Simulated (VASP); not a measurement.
**Adsorption of HI on the (0 0 1) face of WS2**

Wanted: the adsorption energy and geometry of HI on the (0 0 1) face of WS2. The molecule starts over a hollow site, tilted. The start is a cell from a database of measured crystal structures.

Main program and level: VASP 6.6.1; LDA, no spin polarisation; plane waves and PAW (S, W), in the first sound run; inputs show where later runs differ.

### 1. Starting point

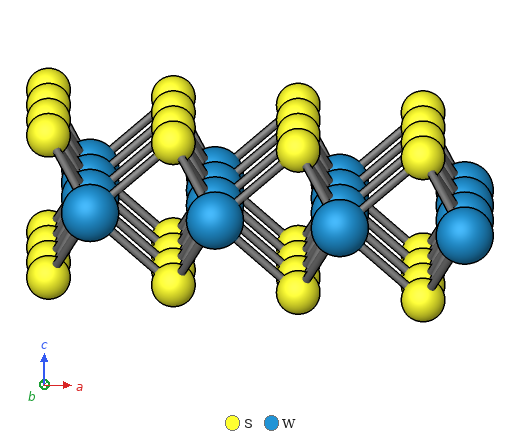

The starting structure, seen nearly edge on (sulfur yellow, tungsten blue). 2×2×1 cells are drawn.

The cell holds 12 atoms: 8 S and 4 W. Its edges and angles: a = 6.316 Å, b = 6.316 Å, c = 22.501 Å, α = 90.0°, β = 90.0°, γ = 120.0°. It derives from WS2. the (0 0 1) slab of WS2, cut from the database cell. Vacuum lies along c.

As a file:

```
S W
1.0
     6.31600    0.00000    0.00000
    -3.15800    5.46982    0.00000
     0.00000    0.00000   22.50086
S W
8 4
Direct
  0.66667 0.33333 0.33776
  0.66667 0.83333 0.33776
  0.16667 0.33333 0.33776
  0.16667 0.83333 0.33776
  0.66667 0.33333 0.47689
  0.66667 0.83333 0.47689
  0.16667 0.33333 0.47689
  0.16667 0.83333 0.47689
  0.33333 0.16667 0.40816
  0.33333 0.66667 0.40816
  0.83333 0.16667 0.40816
  0.83333 0.66667 0.40816
```

### 2. Surface relaxation

The free atoms relax, while those held by selective dynamics keep their cut positions.

INCAR

```
SYSTEM = WS2
PREC = Normal
ENCUT = 300
EDIFF = 1E-05
NELM = 120
ISMEAR = 0
SIGMA = 0.05
LREAL = Auto
ALGO = Fast
GGA = CA
NBANDS = 48
LORBIT = 11
LWAVE = .FALSE.
LCHARG = .FALSE.
NCORE = 4
IBRION = 2
NSW = 40
ISIF = 2
EDIFFG = -0.03
POTIM = 0.4
MAXMIX = 40
IDIPOL = 3
LDIPOL = .TRUE.
DIPOL = 0.5 0.5 0.408
```

POSCAR

```
WS2
1.0
    6.3160015371      0.0000000000      0.0000000000
   -3.1580007687      5.4698177815      0.0000000000
    0.0000000000      0.0000000000     22.5008553070
S W
8 4
Selective dynamics
Direct
    0.6666666700      0.3333333300      0.3377649400  F F F
    0.6666666700      0.8333333300      0.3377649400  F F F
    0.1666666700      0.3333333300      0.3377649400  F F F
    0.1666666700      0.8333333300      0.3377649400  F F F
    0.6666666700      0.3333333300      0.4768865500  T T T
    0.6666666700      0.8333333300      0.4768865500  T T T
    0.1666666700      0.3333333300      0.4768865500  T T T
    0.1666666700      0.8333333300      0.4768865500  T T T
    0.3333333300      0.1666666700      0.4081611900  T T T
    0.3333333300      0.6666666700      0.4081611900  T T T
    0.8333333300      0.1666666700      0.4081611900  T T T
    0.8333333300      0.6666666700      0.4081611900  T T T
```

KPOINTS

```
Automatic mesh
0
Gamma
3 3 1
0 0 0
```

The projector-augmented-wave data sets are S and W (LDA family, release 64).

On the command line:

```
$ mpirun -np 4 vasp_std
```

Output:

```text
[banner, memory and clock lines left out]
running    4 mpi-ranks, on    1 nodes
 distrk:  each k-point on    4 cores,    1 groups
 distr:  one band on    4 cores,    1 groups

 POSCAR found type information on POSCAR S W
 POSCAR found :  2 types and      12 ions
 LDA part: xc-table for (Slater(with rela. corr.)+CA(PZ))
 , standard interpolation
 POSCAR, INCAR and KPOINTS ok, starting setup
 FFT: planning ... GRIDC
 FFT: planning ... GRID_SOFT
 FFT: planning ... GRID
 WAVECAR not read
 entering main loop
       N       E                     dE             d eps       ncg     rms          rms(c)
DAV:   1     0.492893410136E+03    0.49289E+03   -0.19085E+04   288   0.734E+02
DAV:   2    -0.304782035154E+02   -0.52337E+03   -0.50953E+03   424   0.200E+02
DAV:   3    -0.108039898196E+03   -0.77562E+02   -0.77127E+02   352   0.879E+01
DAV:   4    -0.110409675525E+03   -0.23698E+01   -0.23495E+01   408   0.183E+01
DAV:   5    -0.110478710510E+03   -0.69035E-01   -0.68871E-01   408   0.267E+00    0.597E+01
RMM:   6    -0.105413141267E+03    0.50656E+01   -0.16704E+01   296   0.120E+01    0.245E+01
RMM:   7    -0.104723737968E+03    0.68940E+00   -0.40642E+00   288   0.720E+00    0.114E+01
RMM:   8    -0.104807899326E+03   -0.84161E-01   -0.18032E+00   296   0.429E+00    0.274E+00
RMM:   9    -0.104769610705E+03    0.38289E-01   -0.28740E-01   290   0.233E+00    0.217E+00
RMM:  10    -0.104773953982E+03   -0.43433E-02   -0.97581E-02   317   0.919E-01    0.159E+00
RMM:  11    -0.104774316779E+03   -0.36280E-03   -0.16715E-02   320   0.419E-01    0.587E-01
RMM:  12    -0.104775345797E+03   -0.10290E-02   -0.51735E-03   344   0.206E-01    0.360E-01
RMM:  13    -0.104775598077E+03   -0.25228E-03   -0.22665E-03   295   0.158E-01    0.234E-01
RMM:  14    -0.104776309291E+03   -0.71121E-03   -0.90678E-04   299   0.103E-01    0.641E-02
RMM:  15    -0.104777436161E+03   -0.11269E-02   -0.40042E-04   294   0.705E-02    0.477E-02
RMM:  16    -0.104777826709E+03   -0.39055E-03   -0.23097E-04   285   0.415E-02    0.646E-02
RMM:  17    -0.104778164009E+03   -0.33730E-03   -0.15166E-04   289   0.386E-02    0.424E-02
RMM:  18    -0.104778280502E+03   -0.11649E-03   -0.59905E-05   252   0.225E-02    0.266E-02
RMM:  19    -0.104778406670E+03   -0.12617E-03   -0.21287E-05   192   0.162E-02    0.550E-03
RMM:  20    -0.104778431450E+03   -0.24780E-04   -0.64755E-06   180   0.871E-03    0.502E-03
RMM:  21    -0.104778438670E+03   -0.72195E-05   -0.17397E-06   163   0.514E-03
   1 F= -.10477844E+03 E0= -.10477844E+03  d E =-.104778E+03
 curvature:   0.00 expect dE= 0.000E+00 dE for cont linesearch  0.000E+00
 trial: gam= 0.00000 g(F)=  0.581E-01 g(S)=  0.000E+00 ort = 0.000E+00 (trialstep = 0.100E+01)
 search vector abs. value=  0.581E-01
 bond charge predicted
       N       E                     dE             d eps       ncg     rms          rms(c)
DAV:   1    -0.104799008676E+03   -0.20577E-01   -0.58843E+00   336   0.815E+00    0.114E+00
RMM:   2    -0.104852618304E+03   -0.53610E-01   -0.21502E-01   296   0.149E+00    0.324E+00
RMM:   3    -0.104804031302E+03    0.48587E-01   -0.12412E-01   292   0.105E+00    0.669E-01
RMM:   4    -0.104801761575E+03    0.22697E-02   -0.58881E-02   293   0.723E-01    0.380E-01
RMM:   5    -0.104802032483E+03   -0.27091E-03   -0.51632E-03   290   0.323E-01    0.182E-01
RMM:   6    -0.104802308770E+03   -0.27629E-03   -0.24776E-03   312   0.146E-01    0.567E-02
RMM:   7    -0.104802258439E+03    0.50330E-04   -0.44121E-04   296   0.796E-02    0.625E-02
RMM:   8    -0.104802271967E+03   -0.13528E-04   -0.17298E-04   292   0.405E-02    0.235E-02
RMM:   9    -0.104802259718E+03    0.12249E-04   -0.45364E-05   228   0.213E-02    0.203E-02
RMM:  10    -0.104802260072E+03   -0.35442E-06   -0.10731E-05   182   0.114E-02
   2 F= -.10480226E+03 E0= -.10480226E+03  d E =-.238214E-01
[...]
3 F= -.10480306E+03 E0= -.10480306E+03  d E =-.246170E-01
[...]
4 F= -.10481682E+03 E0= -.10481682E+03  d E =-.137649E-01
 trial-energy change:   -0.013765  1 .order   -0.013773   -0.017206   -0.010340
 step:   2.4285(harm=  2.4285)  dis= 0.00000  next Energy=  -104.824613 (dE=-0.216E-01)
 bond charge predicted
       N       E                     dE             d eps       ncg     rms          rms(c)
DAV:   1    -0.104816747506E+03    0.82370E-04   -0.25311E+00   288   0.541E+00    0.933E-01
RMM:   2    -0.104822637253E+03   -0.58897E-02   -0.77476E-02   288   0.124E+00    0.289E-01
RMM:   3    -0.104824292910E+03   -0.16557E-02   -0.16279E-02   310   0.518E-01    0.636E-02
RMM:   4    -0.104824824702E+03   -0.53179E-03   -0.44638E-03   365   0.234E-01    0.923E-02
RMM:   5    -0.104824855949E+03   -0.31248E-04   -0.32033E-04   320   0.609E-02    0.595E-02
RMM:   6    -0.104824874957E+03   -0.19007E-04   -0.45991E-05   226   0.237E-02    0.671E-02
RMM:   7    -0.104824872184E+03    0.27724E-05   -0.98487E-06   180   0.121E-02
   5 F= -.10482487E+03 E0= -.10482487E+03  d E =-.218165E-01
 curvature:  -1.58 expect dE=-0.848E-06 dE for cont linesearch -0.799E-06
 trial: gam= 0.00000 g(F)=  0.537E-06 g(S)=  0.000E+00 ort =-0.108E-03 (trialstep = 0.126E+01)
 search vector abs. value=  0.537E-06
 reached required accuracy - stopping structural energy minimisation
```

It took 62 s on 4 MPI ranks of Intel Xeon Platinum 8375C at 2.90GHz (Ice Lake), shared host; peak memory 0.59 GiB; 4.1 min of CPU time.

Lines that name or quote the potential files are left out of all logs, and their timing lines are given in words.

OUTCAR, selected parts (step 2):

```text
ion  position               nearest neighbor table
   1  0.667  0.333  0.338-  11 2.42   9 2.42  12 2.42
   2  0.667  0.833  0.338-  12 2.42  10 2.42  11 2.42
   3  0.167  0.333  0.338-   9 2.42  11 2.42  10 2.42
   4  0.167  0.833  0.338-  10 2.42  12 2.42   9 2.42
   5  0.667  0.333  0.477-  11 2.39   9 2.39  12 2.39
   6  0.667  0.833  0.477-  12 2.39  10 2.39  11 2.39
   7  0.167  0.333  0.477-   9 2.39  11 2.39  10 2.39
   8  0.167  0.833  0.477-  10 2.39  12 2.39   9 2.39
   9  0.333  0.167  0.408-   7 2.39   5 2.39   8 2.39   3 2.42   1 2.42   4 2.42  12 3.16  12 3.16
                            11 3.16  11 3.16  10 3.16  10 3.16
  10  0.333  0.667  0.408-   8 2.39   6 2.39   7 2.39   4 2.42   2 2.42   3 2.42  11 3.16  11 3.16
                            12 3.16  12 3.16   9 3.16   9 3.16
  11  0.833  0.167  0.408-   5 2.39   7 2.39   6 2.39   1 2.42   3 2.42   2 2.42  10 3.16  10 3.16
                             9 3.16   9 3.16  12 3.16  12 3.16
  12  0.833  0.667  0.408-   6 2.39   8 2.39   5 2.39   2 2.42   4 2.42   1 2.42   9 3.16   9 3.16
                            10 3.16  10 3.16  11 3.16  11 3.16

  LATTYP: Found a hexagonal cell.
 ALAT       =     6.3160015371
 C/A-ratio  =     3.5625158061

 Subroutine GETGRP returns: Found  6 space group operations
 (whereof  6 operations were pure point group operations)

The static configuration has the point symmetry C_3v.

 Found      3 irreducible k-points:

   k-points           NKPTS =      3   k-points in BZ     NKDIM =      3   number of bands    NBANDS=     48

   dimension x,y,z NGX =    28 NGY =   28 NGZ =   96
   dimension x,y,z NGXF=    56 NGYF=   56 NGZF=  192

   ENCUT  =  300.0 eV  22.05 Ry    4.70 a.u.   8.92  8.92 31.78*2*pi/ulx,y,z

   NELECT =      72.0000    total number of electrons

 k-points in reciprocal lattice and weights: Automatic mesh
   0.00000000  0.00000000  0.00000000       0.111
   0.33333333 -0.00000000  0.00000000       0.667
   0.33333333  0.33333333  0.00000000       0.222

 dipolmoment           0.000000      0.000000      0.001711 electrons x Angstroem

 average (electrostatic) potential at core
       1 -94.6130       2 -94.6130       3 -94.6130       4 -94.6130       5 -94.6097
       6 -94.6097       7 -94.6097       8 -94.6097       9 -48.7147      10 -48.7147
      11 -48.7147      12 -48.7147

 E-fermi :  -2.5417

 k-point     1 :       0.0000    0.0000    0.0000
  band No.  band energies     occupation
    ...
     32      -4.0128      2.00000
     33      -3.7040      2.00000
     34      -3.7040      2.00000
     35      -3.7040      2.00000
     36      -2.8351      2.00000
     37       0.0796      0.00000
     38       0.0796      0.00000
     39       0.0796      0.00000
     40       0.1744      0.00000
     41       0.1744      0.00000
    ...

 k-point     2 :       0.3333   -0.0000    0.0000
  band No.  band energies     occupation
    ...
     32      -4.1263      2.00000
     33      -4.0294      2.00000
     34      -3.4282      2.00000
     35      -3.4282      2.00000
     36      -3.1571      2.00000
     37      -0.3528      0.00000
     38      -0.1941      0.00000
     39      -0.1940      0.00000
     40      -0.1780      0.00000
     41      -0.1540      0.00000
    ...

 k-point     3 :       0.3333    0.3333    0.0000
  band No.  band energies     occupation
    ...
     32      -4.0644      2.00000
     33      -3.6839      2.00000
     34      -3.6839      2.00000
     35      -3.6839      2.00000
     36      -2.8182      2.00000
     37      -0.9777      0.00000
     38      -0.7287      0.00000
     39      -0.7287      0.00000
     40      -0.7287      0.00000
     41       0.0667      0.00000
    ...

  Total       -4.9670648     -4.9670648     -0.4824121      0.0000000     -0.0000000     -0.0000000
  in kB      -10.2375562    -10.2375562     -0.9942936      0.0000000     -0.0000000     -0.0000000
  external PRESSURE =      -7.1564686 kB  Pullay stress =       0.0000000 kB

  energy-cutoff  :      300.00
  volume of cell :      777.35
      direct lattice vectors                 reciprocal lattice vectors
     6.316001537  0.000000000  0.000000000     0.158328017  0.091410723  0.000000000
    -3.158000769  5.469817781  0.000000000     0.000000000  0.182821447  0.000000000
     0.000000000  0.000000000 22.500855307     0.000000000  0.000000000  0.044442755

 POSITION                                       TOTAL-FORCE (eV/Angst)
 -----------------------------------------------------------------------------------
      3.15800      1.82327      7.60000         0.000000     -0.000000     -0.002627
      1.57900      4.55818      7.60000        -0.000000     -0.000000     -0.002627
      0.00000      1.82327      7.60000        -0.000000     -0.000000     -0.002627
     -1.57900      4.55818      7.60000        -0.000000     -0.000000     -0.002627
      3.15800      1.82327     10.69663         0.000000      0.000000      0.001435
      1.57900      4.55818     10.69663         0.000000      0.000000      0.001435
      0.00000      1.82327     10.69663         0.000000      0.000000      0.001435
     -1.57900      4.55818     10.69663         0.000000      0.000000      0.001435
      1.57900      0.91164      9.14821        -0.000000     -0.000000      0.001192
     -0.00000      3.64655      9.14821        -0.000000     -0.000000      0.001192
      4.73700      0.91164      9.14821        -0.000000     -0.000000      0.001192
      3.15800      3.64655      9.14821        -0.000000     -0.000000      0.001192
 -----------------------------------------------------------------------------------
    total drift:                               -0.000131      0.000075     -0.019540

  FREE ENERGIE OF THE ION-ELECTRON SYSTEM (eV)
  ---------------------------------------------------
  free  energy   TOTEN  =      -104.8248721841 eV

  energy  without entropy=     -104.8248721841  energy(sigma->0) =     -104.82487218

 reached required accuracy - stopping structural energy minimisation

 vacuum level on the upper side and lower side of the slab         3.170         3.167

 total charge
# of ion       s       p       d       tot
------------------------------------------
    1        1.357   2.367   0.000   3.724
    2        1.357   2.367   0.000   3.724
    3        1.357   2.367   0.000   3.724
    4        1.357   2.367   0.000   3.724
    5        1.357   2.367   0.000   3.723
    6        1.357   2.367   0.000   3.723
    7        1.357   2.367   0.000   3.723
    8        1.357   2.367   0.000   3.723
    9        0.573   0.728   4.383   5.684
   10        0.573   0.728   4.383   5.684
   11        0.573   0.728   4.383   5.684
   12        0.573   0.728   4.383   5.684
--------------------------------------------------
tot         13.147  21.847  17.530  52.523
```

CONTCAR:

```
WS2
   1.00000000000000
     6.3160015371000000    0.0000000000000000    0.0000000000000000
    -3.1580007687000000    5.4698177814999998    0.0000000000000000
     0.0000000000000000    0.0000000000000000   22.5008553069999984
  S               W
     8     4
Selective dynamics
Direct
     0.6666666699999979    0.3333333300000021    0.3377649399999996   F   F   F
     0.6666666699999979    0.8333333300000021    0.3377649399999996   F   F   F
     0.1666666699999979    0.3333333300000021    0.3377649399999996   F   F   F
     0.1666666699999979    0.8333333300000021    0.3377649399999996   F   F   F
     0.6666666699999979    0.3333333300000021    0.4753877751191183   T   T   T
     0.6666666699999979    0.8333333300000021    0.4753877751191183   T   T   T
     0.1666666699999979    0.3333333300000021    0.4753877751191183   T   T   T
     0.1666666699999979    0.8333333300000021    0.4753877751191183   T   T   T
     0.3333333300000021    0.1666666699999979    0.4065718405864422   T   T   T
     0.3333333300000021    0.6666666699999979    0.4065718405864422   T   T   T
     0.8333333300000021    0.1666666699999979    0.4065718405864422   T   T   T
     0.8333333300000021    0.6666666699999979    0.4065718405864422   T   T   T
```

This run has no spin polarisation, although W can carry a moment. The gap is read on the k-mesh alone, so it is an upper bound where the band edges lie off the mesh. The data set W keeps the semicore shell frozen, which is cheaper and a little less accurate. The run keeps the 6 symmetry operations of its start, so it cannot find a distortion of lower symmetry.

The steps of the relaxation:

| step | energy less that of the first step (eV) | largest force (eV/Å) |
| --- | --- | --- |
| 1 | 0.0000 | 0.6127 |
| 2 | -0.0238 | 0.3966 |
| 3 | -0.0246 | 0.3382 |
| 4 | -0.0384 | 0.2027 |
| 5 | -0.0464 | 0.0014 |

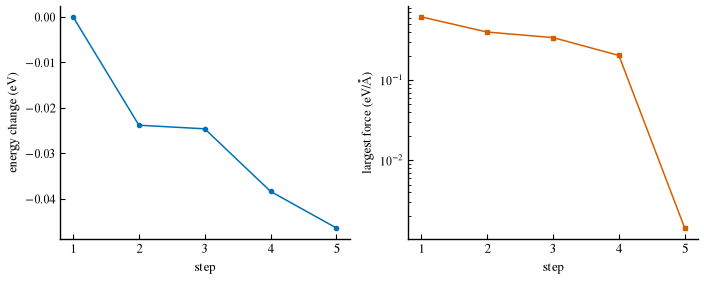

Energy and largest force along the relaxation.

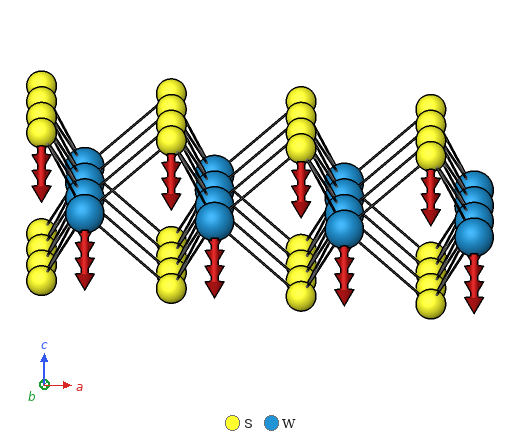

Displacements in the relaxation, exaggerated; the longest in the cell stands for 0.04 Å. 2×2×1 cells are drawn.

The atoms that moved most (Å):

| atom | dx | dy | dz | length |
| --- | --- | --- | --- | --- |
| W12 | 0.000 | 0.000 | -0.036 | 0.036 |
| W11 | 0.000 | 0.000 | -0.036 | 0.036 |
| W10 | 0.000 | 0.000 | -0.036 | 0.036 |
| W9 | 0.000 | 0.000 | -0.036 | 0.036 |
| S8 | 0.000 | 0.000 | -0.034 | 0.034 |
| S7 | 0.000 | 0.000 | -0.034 | 0.034 |
| S6 | 0.000 | 0.000 | -0.034 | 0.034 |
| S5 | 0.000 | 0.000 | -0.034 | 0.034 |

The relaxed structure:

```
S W
1.0
     6.31600    0.00000    0.00000
    -3.15800    5.46982    0.00000
     0.00000    0.00000   22.50086
S W
8 4
Direct
  0.66667 0.33333 0.33776
  0.66667 0.83333 0.33776
  0.16667 0.33333 0.33776
  0.16667 0.83333 0.33776
  0.66667 0.33333 0.47539
  0.66667 0.83333 0.47539
  0.16667 0.33333 0.47539
  0.16667 0.83333 0.47539
  0.33333 0.16667 0.40657
  0.33333 0.66667 0.40657
  0.83333 0.16667 0.40657
  0.83333 0.66667 0.40657
```

A gap read on the k-mesh alone can miss the band edges.

This step gave:

```yaml
electronic_cycles: 53
electrons: 72
free_energy_toten: -104.8249 eV
fermi_energy: -2.542 eV
metallic: no
dipole_moment: 0, 0, 0.001711 e·Å
gap_on_the_k_mesh: 1.841 eV
least_direct_gap_on_the_k_mesh: 1.841 eV
```

The run ended after 5 ionic steps, 0.046 eV below its first step, once the forces on the free atoms met EDIFFG = -0.03.

[end of part 1 of 5]

[Lines on the potential files, build, host, timing and source positions are cut from VASP's logs without a mark.]

[Logs are printed without paths, hosts, clocks, repeated set-up lines and the standing remarks that a program may print on its own settings, such as how far it seeks lower states.]

[Hosts, paths, dates, database ids (printed as entryN), source tags and the programs' standing remarks are cut or masked in the printed files.]

[Runs that stopped without an error message from VASP are left out.]

[In band tables of VASP the shares of atoms and orbitals are scaled to a sum of 1 inside the atoms' spheres.]
